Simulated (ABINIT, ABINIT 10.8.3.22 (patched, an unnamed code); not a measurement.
# WN2 (P-6m2): changed settings of a GW run in ABINIT

What do changed inputs do to GW on WN2 (P-6m2)?

Calculated with ABINIT 10.8.3.22 (patched build); LDA and many-body steps on it, plane waves.

**1. The starting structure**

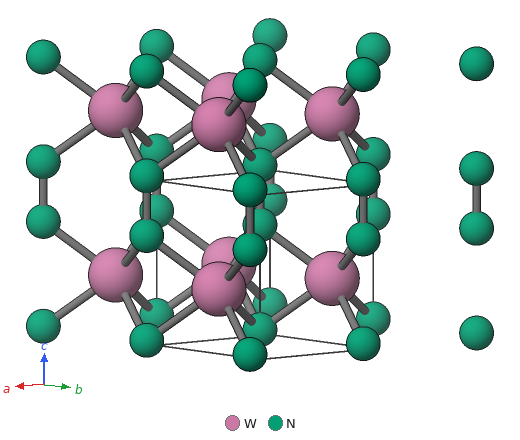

Start, viewed from a free direction; tungsten pink, nitrogen teal. 2×2×2 cells are drawn. Bonds to atoms that aren't drawn are left out. Some periodic images of atoms are drawn too.

The cell and positions are those that the Materials Project relaxed with its own functionals (PBE, PBE+U or r2SCAN), kept fixed. Spin-orbit coupling is left out unless a step names it.

**2. Screening, 3×3×4 mesh, 31 bands, screening to 114.3 eV**

This step: ABINIT 10.8.3.22 (patched build); RPA screening on LDA, plane waves, norm-conserving pseudopotentials.

The RPA dielectric matrix is built and inverted for each q.

The input, run.abi:

```
acell 3*1.0 Angstrom
rprim 
  2.916411721865 -0.000000000017 0.000000000000
  -1.458205860918 2.525686639039 0.000000000000
  0.000000000000 0.000000000000 3.901108730000
ntypat 2
znucl 74 7
natom 3
typat 1 2 2
xred 
  0.666666666667 0.333333333333 0.500000000000
  0.000000000000 -0.000000000000 0.818249040000
  0.000000000000 -0.000000000000 0.181750960000
pp_dirpath "pseudos"
pseudos "W.upf, N.upf"
ecut 36
ngkpt 3 3 4
nshiftk 1
shiftk 0 0 0
kptopt 1
chksymbreak 0
istwfk *1
occopt 1
irdwfk 1
optdriver 3
nband 31
ecuteps 4.2
inclvkb 2
awtr 1
symchi 1
indata_prefix "in"
outdata_prefix "out"
tmpdata_prefix "tmp"
```

Launch:

```sh
> abinit run.abi > log
```

Log:

```text
.Version 10.8.3.22 of ABINIT. v10.8.2 released Aug 2026.

 Symmetries : space group P-6 m 2 (#187); Bravais hP (primitive hexag.)
[... echo of the input left out ...]
== DATASET  1 ==================================================================
-   mpi_nproc: 1, omp_nthreads: -1 (-1 if OMP is not activated)

--- !DatasetInfo
iteration_state: {dtset: 1, }
dimensions: {natom: 3, nkpt: 9, mband: 31, nsppol: 1, nspinor: 1, nspden: 1, mpw: 2041, }
cutoff_energies: {ecut:  36.0, pawecutdg:  -1.0, }
electrons: {nelect:   2.40000000E+01, charge:   0.00000000E+00, occopt:   1.00000000E+00, tsmear:   1.00000000E-02, }

 SCREENING: Calculation of the susceptibility and dielectric matrices

 Based on a program developped by R.W. Godby, V. Olevano, G. Onida, and L. Reining.
 Incorporated in ABINIT by V. Olevano, G.-M. Rignanese, and M. Torrent.
.Using double precision arithmetic ; gwpc =  8

[... cell and pseudopotentials left out ...]
--------------------------------------------------------------------------------

 ==== K-mesh for the wavefunctions ====
 Number of points in the irreducible wedge :     9
[... list of points left out ...]
 Together with 12 symmetry operations and time-reversal symmetry
 yields    36 points in the full Brillouin Zone.

 ==== Q-mesh for the screening function ====
 Number of points in the irreducible wedge :     9
[... list of points left out ...]
 Together with 12 symmetry operations and time-reversal symmetry
 yields    36 points in the full Brillouin Zone.

 setmesh: FFT mesh size selected  =    18x   18x   27
          total number of points  =         8748

 vcoul_init : cutoff-mode = AUXILIARY_FUNCTION
 q-points for optical limit:   1
     1)      0.000010    0.000020    0.000030

- screening: taking advantage of time-reversal symmetry
- Maximum band index for partially occupied states nbvw = 12
- Remaining bands to be divided among processors   nbcw = 19
- Number of bands treated by each node ~19

 Number of electrons calculated from density =   24.0000; Expected =   24.0000
 average of density, n =  0.123765
 r_s =    1.2448
 omega_plasma =   33.9355 [eV]

 calculating chi0 at frequencies [eV] :
  1    0.000000E+00    0.000000E+00
  2    0.000000E+00    3.393554E+01

--------------------------------------------------------------------------------
  q-point number  1        q = ( 0.000000, 0.000000, 0.000000) [r.l.u.]
--------------------------------------------------------------------------------
[... chi0 elements left out ...]
 For q-point:  0.000010 0.000020 0.000030
  dielectric constant =  17.0061
  dielectric constant without local fields =  18.5633

  Average fulfillment of the sum rule on Im[epsilon] for q-point    1 :     38.05  [%]
[... wings left out ...]
  q-point number  2        q = ( 0.333333, 0.000000, 0.000000) [r.l.u.]
--------------------------------------------------------------------------------
[... chi0 elements left out ...]
  Average fulfillment of the sum rule on Im[epsilon] for q-point    2 :     57.15  [%]

 [... 7 further q-points ...]
```

Elapsed: 8.2 s, on 1 MPI rank of Arm Neoverse V1, shared host; peak memory 0.12 GiB.

This step gave:

```yaml
eps_infinity_with_local_fields_on_this_mesh_along_the_program_s_q_direction: 17.01
the_same_without_local_fields: 18.56
plasma_frequency: 33.94 eV
plane_waves_in_the_screening_matrix: 97
```

Local fields lower ε∞ by 8 %. On a Γ-centred mesh this coarse the value itself is usually too large, while a short band sum pulls it down.

**3. Base**

The self-energy is evaluated for the states that the input lists, and the levels follow from it, in one-shot runs by the linearised quasiparticle equation.

This step: G0W0 on LDA, plane waves, norm-conserving pseudopotentials.

run.abi, as its differences from that of step 2:

```diff
@@ -24,8 +24,19 @@
 irdwfk 1
-optdriver 3
+optdriver 4
 nband 31
+gwcalctyp 0
+ecutsigx 36
+symsigma 1
+nkptgw 3
+kptgw 
+  0.3333333333 0.3333333333 0.5000000000
+  0.3333333333 0.3333333333 0.0000000000
+  0.0000000000 0.0000000000 0.0000000000
+bdgw 
+  11 14
+  11 14
+  10 14
 ecuteps 4.2
-inclvkb 2
-awtr 1
-symchi 1
+irdscr 1
+ppmodel 1
 indata_prefix "in"
```

Launch:

```sh
> abinit run.abi > log
```

Log:

```text
.Version 10.8.3.22 of ABINIT. v10.8.2 released Aug 2026.

 Symmetries : space group P-6 m 2 (#187); Bravais hP (primitive hexag.)
[... echo of the input left out ...]
== DATASET  1 ==================================================================
-   mpi_nproc: 1, omp_nthreads: -1 (-1 if OMP is not activated)

--- !DatasetInfo
iteration_state: {dtset: 1, }
dimensions: {natom: 3, nkpt: 9, mband: 31, nsppol: 1, nspinor: 1, nspden: 1, mpw: 2041, }
cutoff_energies: {ecut:  36.0, pawecutdg:  -1.0, }
electrons: {nelect:   2.40000000E+01, charge:   0.00000000E+00, occopt:   1.00000000E+00, tsmear:   1.00000000E-02, }

 SIGMA: Calculation of the GW corrections

 Based on a program developped by R.W. Godby, V. Olevano, G. Onida, and L. Reining.
 Incorporated in ABINIT by V. Olevano, G.-M. Rignanese, and M. Torrent.
.Using double precision arithmetic ; gwpc =  8

[... cell and pseudopotentials left out ...]
--------------------------------------------------------------------------------

 ==== K-mesh for the wavefunctions ====
 Number of points in the irreducible wedge :     9
[... list of points left out ...]
 Together with 12 symmetry operations and time-reversal symmetry
 yields    36 points in the full Brillouin Zone.

 ==== Q-mesh for screening function ====
 Number of points in the irreducible wedge :     9
[... list of points left out ...]
 Together with 12 symmetry operations and time-reversal symmetry
 yields    36 points in the full Brillouin Zone.

 vcoul_init : cutoff-mode = AUXILIARY_FUNCTION
 q-points for optical limit:   1
     1)      0.000010    0.000020    0.000030
 setmesh: FFT mesh size selected  =    25x   25x   40
          total number of points  =        25000

 Number of electrons calculated from density =   24.0000; Expected =   24.0000
 average of density, n =  0.123765
 r_s =    1.2448
 omega_plasma =   33.9355 [eV]

 === KS Band Gaps ===
  >>>> For spin  1
   Minimum direct gap =   1.6519 [eV], located at k-point      :   0.3333  0.3333  0.5000
   Fundamental gap    =   1.2604 [eV], Top of valence bands at :   0.3333  0.3333  0.5000
                                       Bottom of conduction at :   0.3333  0.3333  0.0000
 SIGMA fundamental parameters:
 PLASMON POLE MODEL  1
 number of plane-waves for SigmaX                 2041
 number of plane-waves for SigmaC and W             97
 number of plane-waves for wavefunctions          2041
 number of bands                                    31
 number of independent spin polarizations            1
 number of spinorial components                      1
 number of k-points in IBZ                           9
 number of q-points in IBZ                           9
 number of symmetry operations                      12
 number of k-points in BZ                           36
 number of q-points in BZ                           36
 number of frequencies for dSigma/dE                 9
 frequency step for dSigma/dE [eV]                0.25
 number of omega for Sigma on real axis              0
 max omega for Sigma on real axis  [eV]           0.00
 zcut for avoiding poles [eV]                     0.10

 EPSILON^-1 parameters (SCR file):
 dimension of the eps^-1 matrix on file             97
 dimension of the eps^-1 matrix used                97
 number of plane-waves for wavefunctions          2041
 number of bands                                    31
 number of q-points in IBZ                           9
 number of frequencies                               2
 number of real frequencies                          1
 number of imag frequencies                          1

 matrix elements of self-energy operator (all in [eV])

 Perturbative Calculation

--- !SelfEnergy_ee
iteration_state: {dtset: 1, }
kpoint     : [   0.333,    0.333,    0.500, ]
spin       : 1
KS_gap     :    1.652
QP_gap     :    2.063
Delta_QP_KS:    0.411
data: !SigmaeeData |
     Band     E0 <VxcDFT>   SigX SigC(E0)      Z dSigC/dE  Sig(E)    E-E0       E
       11  10.580 -15.275 -17.954   3.368   0.812  -0.232 -14.716   0.559  11.139
       12  14.224 -17.990 -18.782   2.222   0.810  -0.234 -16.832   1.158  15.382
       13  15.875 -17.786 -12.303  -3.559   0.816  -0.226 -16.217   1.569  17.445
       14  16.050 -17.592 -12.518  -2.988   0.819  -0.221 -15.884   1.708  17.759

--- !SelfEnergy_ee
iteration_state: {dtset: 1, }
kpoint     : [   0.333,    0.333,    0.000, ]
spin       : 1
KS_gap     :    2.046
QP_gap     :    2.841
Delta_QP_KS:    0.796
data: !SigmaeeData |
     Band     E0 <VxcDFT>   SigX SigC(E0)      Z dSigC/dE  Sig(E)    E-E0       E
       11  12.821 -16.371 -17.254   2.115   0.819  -0.221 -15.362   1.009  13.830
       12  13.438 -17.775 -20.404   3.698   0.800  -0.250 -16.920   0.855  14.293
[...]
--- !SelfEnergy_ee
iteration_state: {dtset: 1, }
kpoint     : [   0.000,    0.000,    0.000, ]
spin       : 1
KS_gap     :    2.511
QP_gap     :    3.170
Delta_QP_KS:    0.659
data: !SigmaeeData |
     Band     E0 <VxcDFT>   SigX SigC(E0)      Z dSigC/dE  Sig(E)    E-E0       E
[...]
12  13.045 -16.557 -17.248   1.988   0.819  -0.220 -15.494   1.063  14.108
       13  15.556 -17.597 -12.717  -2.771   0.817  -0.225 -15.875   1.722  17.278
       14  15.556 -17.597 -12.717  -2.771   0.817  -0.225 -15.875   1.722  17.278

== END DATASET(S) ==============================================================
================================================================================

 -outvars: echo values of variables after computation  --------
           etotal      0.0000000000E+00
            nband          31
             nkpt           9
          spgroup         187
 [... the other variables as echoed above ...]

 Calculation completed.
```

Wall time 4.9 s (1 MPI rank); peak memory 0.13 GiB.

This step gave:

| Quantity | Value |
| --- | --- |
| G0W0 gap on the points computed | 1.753 eV |
| starting gap on the mesh | 1.260 eV |
| k of the valence top | 0.3333, 0.3333, 0.5 |
| k of the conduction bottom | 0.3333, 0.3333, 0 |
| Z at the valence top | 0.81 |
| Z at the conduction bottom | 0.819 |
| least direct G0W0 gap on the computed points | 2.063 eV |

The gap on the mesh goes from 1.26 eV to 1.75 eV, a correction of +0.49 eV.

**4. Scissors in G**

run.abi, as its differences from that of step 3:

```diff
@@ -41,2 +41,3 @@
 ppmodel 1
+mbpt_sciss 1.0 eV
 indata_prefix "in"
```

Launch:

```sh
> abinit run.abi > log
```

Log:

```text
.Version 10.8.3.22 of ABINIT. v10.8.2 released Aug 2026.

 Symmetries : space group P-6 m 2 (#187); Bravais hP (primitive hexag.)
[... echo of the input left out ...]
== DATASET  1 ==================================================================
-   mpi_nproc: 1, omp_nthreads: -1 (-1 if OMP is not activated)

--- !DatasetInfo
iteration_state: {dtset: 1, }
dimensions: {natom: 3, nkpt: 9, mband: 31, nsppol: 1, nspinor: 1, nspden: 1, mpw: 2041, }
cutoff_energies: {ecut:  36.0, pawecutdg:  -1.0, }
electrons: {nelect:   2.40000000E+01, charge:   0.00000000E+00, occopt:   1.00000000E+00, tsmear:   1.00000000E-02, }

 SIGMA: Calculation of the GW corrections

 Based on a program developped by R.W. Godby, V. Olevano, G. Onida, and L. Reining.
 Incorporated in ABINIT by V. Olevano, G.-M. Rignanese, and M. Torrent.
.Using double precision arithmetic ; gwpc =  8

[... cell and pseudopotentials left out ...]
--------------------------------------------------------------------------------

 ==== K-mesh for the wavefunctions ====
 Number of points in the irreducible wedge :     9
[... list of points left out ...]
 Together with 12 symmetry operations and time-reversal symmetry
 yields    36 points in the full Brillouin Zone.

 ==== Q-mesh for screening function ====
 Number of points in the irreducible wedge :     9
[... list of points left out ...]
 Together with 12 symmetry operations and time-reversal symmetry
 yields    36 points in the full Brillouin Zone.

 vcoul_init : cutoff-mode = AUXILIARY_FUNCTION
 q-points for optical limit:   1
     1)      0.000010    0.000020    0.000030
 setmesh: FFT mesh size selected  =    25x   25x   40
          total number of points  =        25000

 Number of electrons calculated from density =   24.0000; Expected =   24.0000
[...]
number of plane-waves for wavefunctions          2041
 number of bands                                    31
 number of q-points in IBZ                           9
 number of frequencies                               2
 number of real frequencies                          1
 number of imag frequencies                          1

 matrix elements of self-energy operator (all in [eV])

 Perturbative Calculation

--- !SelfEnergy_ee
iteration_state: {dtset: 1, }
kpoint     : [   0.333,    0.333,    0.500, ]
spin       : 1
KS_gap     :    1.652
QP_gap     :    2.145
Delta_QP_KS:    0.493
data: !SigmaeeData |
     Band     E0 <VxcDFT>   SigX SigC(E0)      Z dSigC/dE  Sig(E)    E-E0       E
       11  10.580 -15.275 -17.954   3.416   0.813  -0.230 -14.676   0.598  11.178
       12  14.224 -17.990 -18.782   2.295   0.813  -0.230 -16.768   1.223  15.446
       13  15.875 -17.786 -12.303  -3.608   0.817  -0.223 -16.071   1.715  17.591
[...]
--- !SelfEnergy_ee
iteration_state: {dtset: 1, }
kpoint     : [   0.333,    0.333,    0.000, ]
spin       : 1
KS_gap     :    2.046
QP_gap     :    2.930
Delta_QP_KS:    0.884
data: !SigmaeeData |
     Band     E0 <VxcDFT>   SigX SigC(E0)      Z dSigC/dE  Sig(E)    E-E0       E
[...]
--- !SelfEnergy_ee
iteration_state: {dtset: 1, }
kpoint     : [   0.000,    0.000,    0.000, ]
spin       : 1
KS_gap     :    2.511
QP_gap     :    3.246
Delta_QP_KS:    0.735
data: !SigmaeeData |
     Band     E0 <VxcDFT>   SigX SigC(E0)      Z dSigC/dE  Sig(E)    E-E0       E
[...]
13  15.556 -17.597 -12.717  -2.833   0.819  -0.221 -15.739   1.857  17.414
       14  15.556 -17.597 -12.717  -2.833   0.819  -0.221 -15.739   1.857  17.414

== END DATASET(S) ==============================================================
================================================================================

 -outvars: echo values of variables after computation  --------
           etotal      0.0000000000E+00
            nband          31
             nkpt           9
          spgroup         187
 [... the other variables as echoed above ...]

 Calculation completed.
```

The job ended after 4.9 s (1 MPI rank; peak memory 0.13 GiB).

Numbers from this step:

```
G0W0 gap on the points computed              : 1.824 eV
starting gap on the mesh                     : 1.260 eV
k of the valence top                         : 0.3333, 0.3333, 0.5
k of the conduction bottom                   : 0.3333, 0.3333, 0
Z at the valence top                         : 0.813
Z at the conduction bottom                   : 0.822
least direct G0W0 gap on the computed points : 2.145 eV
```

**5. Unknown plasmon-pole model**

run.abi, as its differences from that of step 4:

```diff
@@ -40,4 +40,3 @@
 irdscr 1
-ppmodel 1
-mbpt_sciss 1.0 eV
+ppmodel 7
 indata_prefix "in"
```

Launch:

```sh
> abinit run.abi > log
```

Log:

```text
.Version 10.8.3.22 of ABINIT. v10.8.2 released Aug 2026.

 Symmetries : space group P-6 m 2 (#187); Bravais hP (primitive hexag.)
================================================================================
 Values of the parameters that define the memory need of the present run
     intxc =       0    ionmov =       0      iscf =       7    lmnmax =       8
     lnmax =       8     mgfft =      40  mpssoang =       4    mqgrid =    3001
     natom =       3  nloc_mem =       1    nspden =       1   nspinor =       1
    nsppol =       1      nsym =      12    n1xccc =    2501    ntypat =       2
    occopt =       1   xclevel =       1
-    mband =          31        mffmem =           1         mkmem =           9
       mpw =        2041          nfft =       36000          nkpt =           9
================================================================================
  Rough estimation (10% accuracy) of disk space for files :
================================================================================

--------------------------------------------------------------------------------
------------- Echo of variables that govern the present computation ------------
--------------------------------------------------------------------------------
 -outvars: echo values of preprocessed input variables --------
            acell      1.8897261259E+00  1.8897261259E+00  1.8897261259E+00 Bohr

             bdgw          11      14      11      14      10      14
      chksymbreak           0
             ecut      3.60000000E+01 Hartree
          ecuteps      4.20000000E+00 Hartree
         ecutsigx      3.60000000E+01 Hartree
          ecutwfn      3.60000000E+01 Hartree
-          fftalg         112
           irdscr           1
           irdwfk           1

[...]
pspatm : epsatm=   11.27607432
         --- l  ekb(1:nproj) -->
[...]
pspatm: atomic psp has been read  and splines computed

- N Generated using ONCVPSP code by D. R. Hamann
-  7.00000   5.00000  180309                  znucl, zion, pspdat
12 -1012 1 -1 1058                            pspcod,pspxc,lmax,lloc,mmax
     nproj     2     2     0     0
  pspatm : epsatm=    5.30777321
         --- l  ekb(1:nproj) -->
             0    7.408032    0.617798
             1   -4.361519   -1.032581
 pspatm: atomic psp has been read  and splines computed

   5.25398898E+02                                ecore*ucvol(ha*bohr**3)
--------------------------------------------------------------------------------

 ==== K-mesh for the wavefunctions ====
 Number of points in the irreducible wedge :     9
 Reduced coordinates and weights :

     1)     0.00000000E+00  0.00000000E+00  0.00000000E+00       0.02778
     2)     3.33333333E-01  0.00000000E+00  0.00000000E+00       0.16667
     3)     3.33333333E-01  3.33333333E-01  0.00000000E+00       0.05556
[...]
Together with 12 symmetry operations and time-reversal symmetry
 yields    36 points in the full Brillouin Zone.

 ==== Q-mesh for screening function ====
 Number of points in the irreducible wedge :     9
 Reduced coordinates and weights :

[...]
8)     3.33333333E-01  0.00000000E+00  5.00000000E-01       0.16667
     9)     3.33333333E-01  3.33333333E-01  5.00000000E-01       0.05556

 Together with 12 symmetry operations and time-reversal symmetry
 yields    36 points in the full Brillouin Zone.

 vcoul_init : cutoff-mode = AUXILIARY_FUNCTION
 q-points for optical limit:   1
     1)      0.000010    0.000020    0.000030
 setmesh: FFT mesh size selected  =    25x   25x   40
          total number of points  =        25000

 Number of electrons calculated from density =   24.0000; Expected =   24.0000
 average of density, n =  0.123765
 r_s =    1.2448
 omega_plasma =   33.9355 [eV]

--- !BUG
message: |
    Wrong ppm%model: 7

  Action: contact ABINIT group (please attach the output of `abinit -b`)

--- from the log ---
Wrong ppm%model: 7
```

Wall time 2 s (1 MPI rank); peak memory 0.13 GiB.

The run stopped with an error after 2 s.

The program's words: Wrong ppm%model: 7

The fault put into this input: unknown plasmon-pole model.

**6. Side by side**

Times are wall times on 1 MPI rank of Arm Neoverse V1, shared host, good to a factor of about two. A run's time includes the screening step that it read.

```
          run   mesh  bands  screening cutoff (eV)  DFT gap (eV)  gap on the mesh (eV)  direct (eV)  ε∞ used  time
         base  3×3×4     31                  114.3         1.260                 1.753        2.063    17.01  13 s
scissors in G  3×3×4     31                  114.3         1.260                 1.824        2.145    17.01  13 s
```

**7. What came out**

| Property | Result |
| --- | --- |
| base | 1.753 eV |
| scissors in G | 1.824 eV |
| known limits | not at the basis limit; no spin-orbit coupling; coarse k mesh |

**Reading.** Scissors in G: +0.071 eV against base (keys changed: mbpt_sciss). Bands and cutoff are finite, so the gap is not at the basis limit. The miss can reach some tenths of an eV and take either sign; the mesh is an error of its own. In the G0W0 runs levels were corrected at 3 k points alone, so a gap called «on the mesh» is the least over those, and an edge elsewhere would be missed. A denser mesh or path gives a starting gap of 1.18 eV: the GW mesh misses a band edge, so its gaps are not the fundamental one. The 3×3×4 mesh is coarse for this cell, which bears on the long-range parts of exchange and screening. The many-body steps are scalar-relativistic: spin-orbit coupling is not in them.

[Paths, hosts, dates, memory and timing lines, banners, echoed tables and standing remarks are left out of the program output.]

[Logs are printed without paths, hosts, clocks, repeated set-up lines and the standing remarks that a program may print on its own settings, such as how far it seeks lower states.]

[Runs of the session that timed out or met a known fault of the program may be left out.]

[Hosts, paths, dates, database ids (printed as entryN), source tags and the programs' standing remarks are cut or masked in the printed files.]

[G0W0 gaps are taken among the corrected bands and points alone; a level outside them can change the order at an edge.]

[Where the unnamed code stands beside ABINIT at settings called matched, ABINIT's density can come from a denser mesh and the files from another edition; pairs whose starting gaps differed by over 0.03 eV were left out, so agreement reads better than it is.]
